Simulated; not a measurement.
# Bands by layer and vacuum level of the (110) face of In (6-atom slab), part 4 of 4

How far below the vacuum do the levels of the (110) face of In (6-atom slab) lie, and where along the normal do they sit?

DFT, PBE, plane-wave PAW, default files, scalar-relativistic (the session's first sound run).

So far, work function, upper face (eV): step 3 (relaxing the atoms, PBE) 3.89; step 4 (layer-resolved bands, DOS and potential, PBE) 3.88; step 5 (with spin–orbit coupling, PBE spin-orbit) 3.88.

### Step 6. Before relaxation (continued)

The planar mean, electrostatic potential oscillates, so the rows of the table below give means over windows of 2.27 Å about each position, cut where the curve ends. Its maxima inside the range that stand out by 2 % of the span (Å: eV): 8.2: -0.527, 10.5: -0.417, 12.7: -0.422, 15.0: -0.417, 17.3: -0.527. Its minima: 6.9: -9.35, 9.3: -9.39, 11.6: -9.50, 13.9: -9.50, 16.1: -9.39, 18.6: -9.35.

From the Fermi level. The planar mean, electrostatic potential by z; means over each step:

```csv
z (Å),"planar mean, electrostatic potential (eV)"
1.14,3.92
3.41,3.91
5.68,0.313
7.95,-5.12
10.22,-5.10
12.49,-5.14
14.76,-5.12
17.03,-5.13
19.30,-2.62
21.57,3.86
23.84,3.92
```

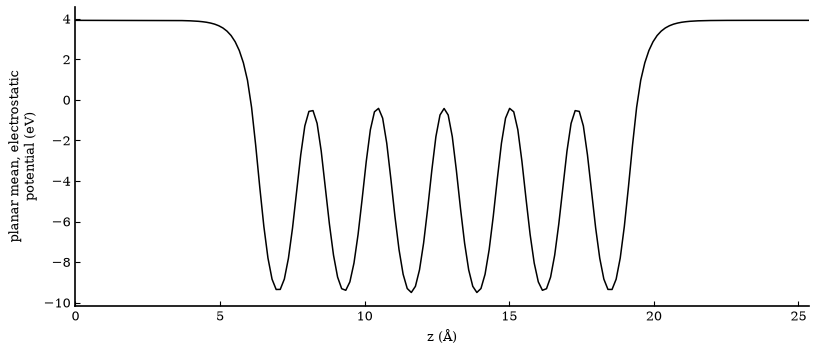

Planar mean, electrostatic potential, plotted against z.

Spectra as before, but with a recipe of its own (widths, and in some runs the light), which changes peak heights and what is resolved: Gaussian 0.2 eV, Lorentzian 0.05 eV plus 0.03 times the binding energy, unpolarised light, analyser at 54.7°, emission 60° from the normal, Fermi edge at 20 K; some photon energies differ too.

The two runs compared:

```csv
quantity,this run,base run,difference
"work function, upper face (eV)",3.925,3.8776,0.0474
"work function, lower face (eV)",3.925,3.8776,0.0474
DOS at the Fermi level (states/eV/cell),2.7836,3.0203,-0.237
```

One result that differs is the work function, upper face, 3.92 eV against 3.88 eV.

### Step 7. Another try

In this try the input is made faulty on purpose, to show what that does.

This step: DFT, PBE, plane-wave PAW, default files, scalar-relativistic; changed: scf.max_iter = 5.

Input file input.yaml:

```yaml
crystal:
  lattice:
    - [3.376906444, 0.0, 0.0]
    - [-3.1296723965, 3.3678438885, 0.0]
    - [0.0, 0.0, 25.4938085962]
  atoms:
    - { symbol: In, position: [1.0, 1.0, 0.7295909429] }
    - { symbol: In, position: [1.0, 0.5, 0.6364694201] }
    - { symbol: In, position: [1.0, 1.0, 0.545084706] }
    - { symbol: In, position: [1.0, 0.5, 0.454915294] }
    - { symbol: In, position: [1.0, 1.0, 0.3635305799] }
    - { symbol: In, position: [1.0, 0.5, 0.2704090571] }
kpoints:
  mp_grid: { grid: [16, 16, 1] }
scf:
  occupations: { method: fermi_dirac, width: 0.05 }
  n_extra_bands: 11
  max_iter: 5
hamiltonian:
  xc: pbe
  pseudopotentials: { kind: paw }
output:
  forces: true
  write_potential: true
  volumetric_format: []
  dos:
    projected: true
    de: 0.05
    e_range: [-30, 12]
    method: { smearing: { sigma: 0.15, scheme: gaussian } }
```

Launch:

```sh
> dft run input.yaml --threads 2 --pin off --max-ram 6144MiB --backend cpu --events-out ev --progress --plain --runs-dir out
```

Numbers of over 12 decimals in the logs are rounded to 6 here.

Output:

```text
scf.n_extra_bands = 11 over 39 filled bands (N_el = 78.0): the run solves 50 bands
Engine: dft, aarch64-unknown-linux-gnu
Pseudopotentials: kind: paw
Pseudopotential: In, paw, valence charge 13, recommended cutoff 420 eV (normal), In.paw
Functional definition: PBE
  parameter kappa = 0.804
  parameter beta = 0.066725
  exchange = pbe_x(kappa = kappa, mu = beta*pi^2/3)
  correlation = pbe_c(beta = beta)
Crystal: 6 atoms, lattice volume = 289.938 Å³
Basis set: ecut = 420 eV, 5679 PW (Γ), exchange–correlation on 48×64×360 points (8 copies of the dense FFT grid, shifted against one another)
Bands: 50, of which v1, the nominal top of the filled ones, is band 39 counted from 1 (38 counted from 0)
Symmetry: 8 space group operations
Space group: Cmme (ITA 67), of the structure as read, at distance tolerance 6.6e-5 Å
k-points: 73 of 256
Non-local potential: In, projectors of the file, l = 0: 2, l = 1: 2, l = 2: 2, l = 3: 2
PAW form: soft (Blöchl's): semilocal exchange-correlation on the pseudo side does not see the compensation charge
PAW one-centre angular grid: In, 590 points (default); XC on 64 Gauss nodes
Initial density: superposition of atomic densities (neutral atoms: chi_scale 0, normalization atom), corrected by the library's trained network
Initial wavefunctions: pseudopotential atomic-orbital guess
Functional: x = pbe(κ = 0.804, μ = 0.219515), c = pbe(β = 0.066725)
SCF iter   1: F=—  HF=-33586.621684 eV  |F-HF|=—  |Δ(HF+E_count)|=         —  Δρ=1.96e-3  dr2=3.11e-1  ethr=1.77e-3  ⟨swp⟩=6.8  Hψ=14251  notcnv=0  defer=61
preconditioner: auto → LDOS  [metal: Δε(μ)=0.003 eV  Ē_g=15.082 eV  σ=0.050 eV  W_gap=0.02  n_scr=52 (ndim 8)  ℏωp=19.3 eV  f_vac=0.401  D(μ)=3.24/eV (n_scr^D=10)  β→1.0]
SCF iter   2: F=—  HF=-33586.599408 eV  |F-HF|=—  |Δ(HF+E_count)|=   2.23e-2  Δρ=9.56e-4  dr2=2.72e-3  ethr=3.99e-4  ⟨swp⟩=2.2  Hψ=4605  notcnv=0  defer=240
SCF iter   3: F=—  HF=-33586.599116 eV  |F-HF|=—  |Δ(HF+E_count)|=   2.93e-4  Δρ=7.36e-4  dr2=2.06e-3  ethr=3.48e-6  ⟨swp⟩=8.7  Hψ=24036  notcnv=0
SCF iter   4: F=—  HF=-33586.598480 eV  |F-HF|=—  |Δ(HF+E_count)|=   6.35e-4  Δρ=7.93e-5  dr2=2.87e-5  ethr=2.64e-6  ⟨swp⟩=6.1  Hψ=15309  notcnv=0
SCF iter   5: F=—  HF=-33586.598482 eV  |F-HF|=—  |Δ(HF+E_count)|=   1.40e-6  Δρ=3.97e-5  dr2=7.48e-6  ethr=3.67e-8  ⟨swp⟩=4.6  Hψ=13134  notcnv=0
Error: did not converge after 5 iterations: dr2 = 7.48e-6 (threshold 1.00e-7), under the density mixer `msr1`, which `scf.mixing.algorithm: auto` chose by the deck's other keys (type `scf.mixing.algorithm: msr1` to keep it); raise `scf.max_iter`, which need not help a stalled SCF, or adjust the mixing (`scf.mixing`) or, under a smearing, its width (`scf.occupations.width`, in either direction: another width is another result); this SCF holds its density and magnetisation to the symmetry operations that it keeps, and cannot end on a state that breaks one of them: if the state sought breaks one, re-run with `crystal.symmetry.detect: [rest of the remark cut]
```

Elapsed: 24 s, on 2 threads of Arm Neoverse V1, shared host; peak memory 0.96 GiB.

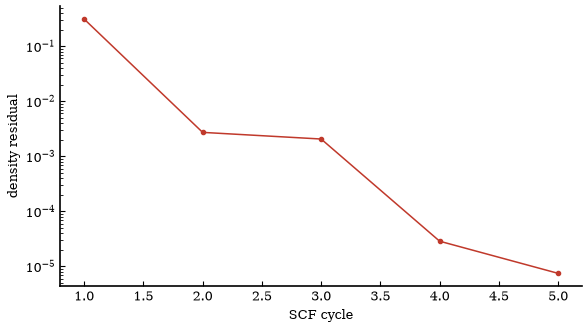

Residual by cycle in this run.

The run stopped without converging, so none of its numbers is a property of the system.

After 5 cycles the residual stands at 7.5e-6. The cap of 5 cycles in the input ended the loop.

The program's message: “Error: did not converge after 5 iterations: dr2 = 7.48e-6 (threshold 1.00e-7), under the density mixer `msr1`, which `scf.mixing.algorithm: auto` chose by the deck's other keys (type `scf.mixing.algor …”

The fault put into the input: too few SCF iterations (scf.max_iter = 5).

### Step 8. Results

* work function: 3.88 eV
* states held at the top: -1.45 eV at (½,0) (47 % on each face)

**Reading.** The Fermi level of the (110) face of In (6-atom slab) lies 3.88 eV below the vacuum. 1 level of weight over 0.3 between −3.0 and 2.8 eV at the labelled points keeps to the outer layers (over 36 % in the top region, under 6 % in the middle), as surface states do (in so thin a slab a quantum-well level with a node in the middle can look the same); it lies at -1.45 eV ((½,0)). At 21.2 eV the valence spectrum has its highest listed peaks within 10.8 eV at 0.7 eV (In 5p), 2.1 eV (In 5p), 4.2 eV (In 5p), 4.8 eV (In 5p) and 5.7 eV (In 5p). At 1486.7 eV the valence spectrum has its highest listed peaks within 13 eV at 0.6 eV (In 5p), 2.8 eV (In 5s), 3.6 eV (In 5s), 4.1 eV (In 5s) and 4.7 eV (In 5s), and the deeper In 4d line at 14.5 eV is higher still (without the spin–orbit splitting that a measurement shows). The shell named is the one with most of the intensity, cross sections included, not always the one with most states there. In the main run, from 1486.7 eV towards hard X-rays the In 5s share grows by 16 points, as its cross section falls more slowly with photon energy than those of the shells it gains on. With spin-orbit coupling on, the work function stays within 0.02 eV. With the starting positions, the work function moves from 3.88 to 3.92 eV. Semilocal functionals put filled localised shells such as In 4d too near the top of the filled states. Small or evenly spaced maxima in the DOS and spectra can be ripples of the k-mesh or the slab's few quantum-well levels. The slab's own atoms span 11.7 Å, so bulk bands appear as a few quantum-well levels, and states of the two faces can mix.

[Logs are printed without paths, hosts, clocks, repeated set-up lines and the standing remarks that a program may print on its own settings, such as how far it seeks lower states.]

[Hosts, paths, dates, database ids (printed as entryN), source tags and the programs' standing remarks are cut or masked in the printed files.]

[Maps of the electrostatic potential energy from the program leave out the sawtooth potential of an applied field or a dipole correction, so their vacuum need not be flat; work functions include it.]
